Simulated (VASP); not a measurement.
# ZrO2: molecular dynamics, part 3 of 3

Wanted: temperature, pressure and structure of ZrO2 along a short trajectory. The start is a cell from a database of measured crystal structures.

VASP 6.6.1; PBE; plane waves and PAW (Zr_sv, O).

So far. Step 2 (Relax the host): The run ended after 12 ionic steps, 0.043 eV below its first step, once forces and stress met EDIFFG = -0.02.

## Step 3: Molecular dynamics (continued)

From OUTCAR (step 3):

```text
 Found      1 irreducible k-points:

   k-points           NKPTS =      1   k-points in BZ     NKDIM =      1   number of bands    NBANDS=    120

   dimension x,y,z NGX =    36 NGY =   36 NGZ =   36
   dimension x,y,z NGXF=    72 NGYF=   72 NGZF=   72

   ENCUT  =  340.0 eV  24.99 Ry    5.00 a.u.  11.06 11.06 11.06*2*pi/ulx,y,z

   NELECT =     192.0000    total number of electrons

 E-fermi :   7.3561

 k-point     1 :       0.0000    0.0000    0.0000
  band No.  band energies     occupation
    ...
     92       5.5494      2.00000
     93       5.6846      2.00000
     94       5.8250      2.00000
     95       6.0096      2.00000
     96       6.2548      2.00000
     97      10.0528      0.00000
     98      10.2345      0.00000
     99      10.4127      0.00000
    100      10.5516      0.00000
    101      10.5980      0.00000
    ...

  Total      -29.9170616    -15.9376765    -26.5759465     -0.3195540     -1.4605031     -0.5914464
  in kB     -172.9107648    -92.1145222   -153.6002197     -1.8469167     -8.4412268     -3.4183655
  external PRESSURE =    -139.5418356 kB  Pullay stress =       0.0000000 kB

  energy-cutoff  :      340.00
  volume of cell :      277.21
      direct lattice vectors                 reciprocal lattice vectors
    -3.622140901  3.622140901  5.282224000     0.000000000  0.138039909  0.094657099
     3.622140901 -3.622140901  5.282224000     0.138039909  0.000000000  0.094657099
     3.622140901  3.622140901 -5.282224000     0.138039909  0.138039909  0.000000000

 POSITION                                       TOTAL-FORCE (eV/Angst)
 -----------------------------------------------------------------------------------
      1.93617      1.85240      2.55497         0.153278     -0.613561      2.487551
      1.67172      1.73004      7.81352         0.620596      0.701921      1.384364
      5.33202      1.87948     -2.61136        -0.657009     -0.438879     -0.155430
     -1.67311      1.72775      2.67178        -1.172655      0.944992      1.350169
      7.16597      0.01385      0.06227         0.528080     -0.697563     -1.217078
      3.60236      3.60184      0.06027        -0.555791      1.554134     -1.812805
      0.01721      3.49681     -0.02076        -0.961830      1.506721     -1.053547
      3.56612      0.07763      0.02539        -0.292640      0.076775     -0.929511
      1.74256      0.06052      4.28897         1.527260     -0.674635      0.804903
     -1.93143      3.70208      4.32665         1.201144      0.593839      0.172561
      1.86696      3.71616      4.26095        -1.128031      0.062553      0.626535
      1.81278      3.58921     -0.97953         0.185816      0.238104      0.478546
      1.94649      0.04169      1.68259        -0.004120     -0.510257     -0.370321
      2.02653     -0.04749      7.01817        -0.528352      0.380973     -0.843702
      2.11405      3.61099      1.71955        -1.088341      2.226907     -0.263817
      5.38109      0.05300      1.68204         0.274047     -1.276015     -0.931780
      0.05864      1.75567      3.57014         0.217186      0.602371      0.714901
      3.55254     -1.64354      3.53489         0.518693      0.107020      0.812179
      3.55839      1.81214     -1.60634         0.281360     -0.204619     -1.003980
      3.70766      1.86707      3.64930        -0.424324     -0.272427     -0.837771
      0.09994      1.82755      1.10341        -0.198069     -0.270342     -1.202146
      0.03629      1.88339      6.20215         0.769603     -0.854134      0.084792
      0.09122      5.47481      0.88838         0.115930     -1.076299      1.311871
      3.56557      1.89406      0.96424         0.612554     -2.091446      0.379929
 -----------------------------------------------------------------------------------
    total drift:                               -0.005617      0.016134     -0.013587

  FREE ENERGIE OF THE ION-ELECTRON SYSTEM (eV)
  ---------------------------------------------------
  free  energy   TOTEN  =      -226.3156330161 eV

  energy  without entropy=     -226.3156330161  energy(sigma->0) =     -226.31563302

[... 3 further parts left out ...]
```

CONTCAR:

```
ZrO2
   1.00000000000000
    -3.6221409009999999    3.6221409009999999    5.2822240000000003
     3.6221409009999999   -3.6221409009999999    5.2822240000000003
     3.6221409009999999    3.6221409009999999   -5.2822240000000003
  Zr              O
     8    16
Direct
     0.4975509170537138    0.5091141102222986    0.5229731054295806
    -0.0215805504014679   -0.0296305107323002    0.4695791463491040
     0.0122596671500977    0.4888485064597148   -0.0045244014652561
     0.4914006229934951    0.0219473345614388    0.0075423486529587
     0.0078050915628225   -0.0049156445487393   -0.0088984103224943
     0.5029026586622284    0.5029744371306871   -0.0055336217257433
     0.4807342888794551    0.0004098242082341    0.4850751601794207
     0.0131191060749035    0.4946697293621879    0.5029820388433427
     0.4143355821957420    0.6465244364357894    0.2488964305213249
     0.9205834080257717    0.1429334362765673    0.2444208240938802
     0.9163076478196049    0.6610444078731668    0.7706943866764698
     0.4027344879165158    0.1575168681970352    0.7456902417571680
     0.1650241632613025    0.4279623682132801    0.2744478010532729
     0.6577643938988649    0.9440618480704543    0.2731866081903063
     0.6612292845179469    0.4545915754263677    0.7902847972014717
     0.1665340086844826    0.9020229067543580    0.7501221562103401
     0.5802915657486193    0.3460328056211993    0.2504469378723828
     0.1077287989444060    0.8249950040058259    0.2635191328745463
     0.0980955764461346    0.3391483913179641    0.7413469161908947
     0.6031615096859869    0.8572371906647315    0.7695351229137114
     0.3567193797897826    0.1182405336117541    0.2660696685446142
     0.8470601332800005    0.5920865442557350    0.2649914942001708
     0.8398327627714054    0.0966824234080353    0.7683330862067349
     0.3527277384515358    0.5834627484057069    0.7536470165805847
```

The trajectory, sampled:

| time (fs) | T (K) | potential (meV/atom) |
| --- | --- | --- |
| 1.0 | 499 | 0.0 |
| 14.0 | 449 | 20.5 |
| 28.0 | 386 | 39.0 |
| 41.0 | 503 | 41.9 |
| 54.0 | 456 | 48.0 |
| 67.0 | 419 | 51.2 |
| 81.0 | 520 | 32.3 |
| 94.0 | 339 | 42.6 |
| 107.0 | 400 | 42.2 |
| 120.0 | 363 | 55.1 |
| 134.0 | 483 | 46.5 |
| 147.0 | 448 | 63.7 |
| 160.0 | 473 | 62.9 |
| 173.0 | 482 | 56.4 |
| 187.0 | 529 | 50.8 |
| 200.0 | 549 | 53.9 |

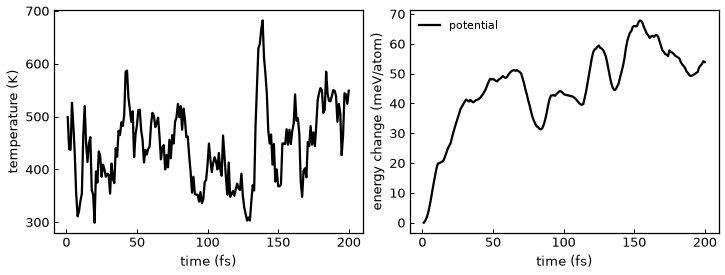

Temperature and energies against time.

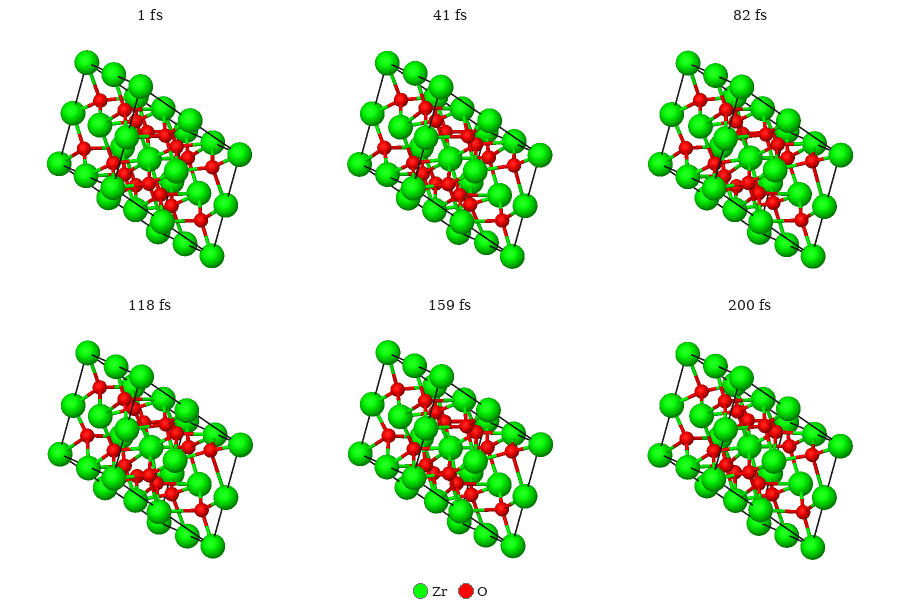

6 frames of the run. Bonds to atoms that aren't drawn are left out.

Mean square displacement at the end: Zr 0.018 Å², O 0.025 Å².

Positions (Å) and forces (eV/Å) at 200.0 fs:

```xyz
24
Lattice="-3.622 3.622 5.282 3.622 -3.622 5.282 3.622 3.622 -5.282" Properties=species:S:1:pos:R:3:forces:R:3 pbc="T T T"
Zr    1.936    1.852    2.555    0.153   -0.614    2.488
Zr    1.672    1.730    7.814    0.621    0.702    1.384
Zr    5.332    1.879   -2.611   -0.657   -0.439   -0.155
Zr   -1.673    1.728    2.672   -1.173    0.945    1.350
Zr    7.166    0.014    0.062    0.528   -0.698   -1.217
Zr    3.602    3.602    0.060   -0.556    1.554   -1.813
Zr    0.017    3.497   -0.021   -0.962    1.507   -1.054
Zr    3.566    0.078    0.025   -0.293    0.077   -0.930
O     1.743    0.061    4.289    1.527   -0.675    0.805
O    -1.931    3.702    4.327    1.201    0.594    0.173
O     1.867    3.716    4.261   -1.128    0.063    0.627
O     1.813    3.589   -0.980    0.186    0.238    0.479
O     1.946    0.042    1.683   -0.004   -0.510   -0.370
O     2.027   -0.047    7.018   -0.528    0.381   -0.844
O     2.114    3.611    1.720   -1.088    2.227   -0.264
O     5.381    0.053    1.682    0.274   -1.276   -0.932
O     0.059    1.756    3.570    0.217    0.602    0.715
O     3.553   -1.644    3.535    0.519    0.107    0.812
O     3.558    1.812   -1.606    0.281   -0.205   -1.004
O     3.708    1.867    3.649   -0.424   -0.272   -0.838
O     0.100    1.828    1.103   -0.198   -0.270   -1.202
O     0.036    1.883    6.202    0.770   -0.854    0.085
O     0.091    5.475    0.888    0.116   -1.076    1.312
O     3.566    1.894    0.964    0.613   -2.091    0.380
```

Numbers from this step:

| Quantity | Value |
| --- | --- |
| electronic cycles | 1060 |
| electrons | 192 |
| mean temperature over the second half | 453.4 K |
| mean potential energy over the second half | -9.430 eV/atom |

The pair distribution g(r) has structure finer than the step of the table below, so its rows give means over 0.25 Å, whole bins alone (the curve runs from 0.0429 to 5.96 Å). Peaks (Å: height): O-O 2.614: 3.73, 3.214: 1.62, 3.643: 1.59, 4.414: 1.94, 5.186: 1.57, 5.786: 1.82; O-Zr 2.014: 7.00, 2.529: 2.62, 4.157: 2.94, 5.443: 1.92; Zr-Zr 3.643: 10.5, 5.186: 1.81.

Second half of the stage. Pair distribution g(r) against r; means over each step:

| r (Å) | O-O | O-Zr | Zr-Zr |
| --- | --- | --- | --- |
| 1.50 | 0 | 0 | 0 |
| 1.75 | 0 | 0.169 | 0 |
| 2.00 | 0 | 4.12 | 0 |
| 2.25 | 0.0511 | 1.98 | 0 |
| 2.50 | 2.01 | 2.05 | 0 |
| 2.75 | 2.44 | 0.518 | 0 |
| 3.00 | 0.894 | 0.0269 | 0 |
| 3.25 | 1.36 | 2.3e-4 | 0 |
| 3.50 | 0.965 | 0.00489 | 3.89 |
| 3.75 | 0.729 | 0.341 | 5.74 |
| 4.00 | 0.365 | 1.81 | 0.257 |
| 4.25 | 1.29 | 2.61 | 0 |
| 4.50 | 1.48 | 1.63 | 0 |
| 4.75 | 0.438 | 0.744 | 0.113 |
| 5.00 | 0.581 | 0.0841 | 0.778 |
| 5.25 | 1.18 | 0.655 | 1.32 |
| 5.50 | 0.762 | 1.68 | 0.263 |
| 5.75 | 1.65 | 0.911 | 0 |

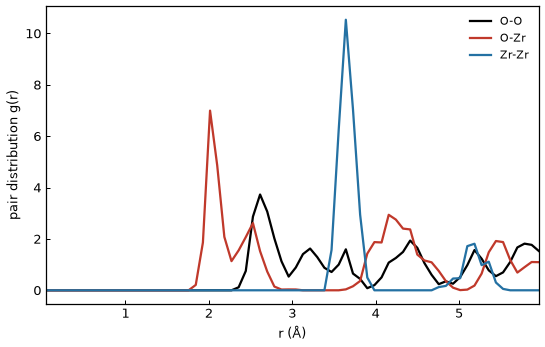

Pair distribution g(r) against r.

From every step, with the plain mean of all displacements taken off; figures from the saved frames alone differ a little. The mean square displacement by time:

| time (fs) | Zr (Å²) | O (Å²) |
| --- | --- | --- |
| 10 | 6.0e-4 | 0.005 |
| 20 | 0.0027 | 0.0087 |
| 30 | 0.0041 | 0.011 |
| 40 | 0.0069 | 0.0097 |
| 50 | 0.008 | 0.0132 |
| 60 | 0.0086 | 0.0191 |
| 70 | 0.0092 | 0.0243 |
| 80 | 0.0111 | 0.0244 |
| 90 | 0.013 | 0.0263 |
| 100 | 0.0168 | 0.0234 |
| 110 | 0.0208 | 0.0251 |
| 120 | 0.0239 | 0.0322 |
| 130 | 0.0251 | 0.0387 |
| 140 | 0.0208 | 0.0388 |
| 150 | 0.0158 | 0.0386 |
| 160 | 0.0135 | 0.0369 |
| 170 | 0.0138 | 0.0362 |
| 180 | 0.016 | 0.0358 |
| 190 | 0.0175 | 0.0278 |

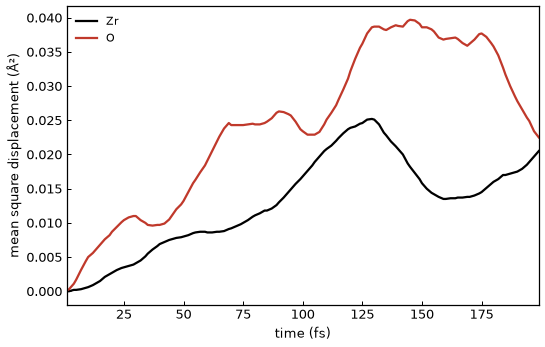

Mean square displacement, plotted against time.

## Step 4: Results

| Property | Result |
| --- | --- |
| stage 1 (andersen, 500 to 500 K) | mean temperature over the second half 453 K |

**Reading.** Over the second half of the last stage the temperature averages 453 K, against a target of 500 K at its end. The stage lasts 199 fs, and over its second half the mean square displacements average 0.019 Å² for Zr and 0.033 Å² for O. In the last stage all atoms vibrate about fixed places. The run is short and the cell small, so averages carry sampling noise and a crystal can overheat past its melting point. Pair distances beyond half the cell's width count periodic images.

Run times and hardware (VASP, PBE, ZrO2), all on 4 MPI ranks of AMD EPYC 7R43 (Zen 3), shared host:

| run | atoms | k-mesh | cutoff | wall time |
| --- | --- | --- | --- | --- |
| cell relaxation | 6 | 5×5×4 | 520 eV | 99 s |
| dynamics of 200 steps | 24 | 1×1×1 | 340 eV | 6.5 min |

[Lines on the potential files, build, host, timing and source positions are cut from VASP's logs without a mark.]

[Logs are printed without paths, hosts, clocks, repeated set-up lines and the standing remarks that a program may print on its own settings, such as how far it seeks lower states.]

[Hosts, paths, dates, database ids (printed as entryN), source tags and the programs' standing remarks are cut or masked in the printed files.]

[Runs that stopped without an error message from VASP are left out.]
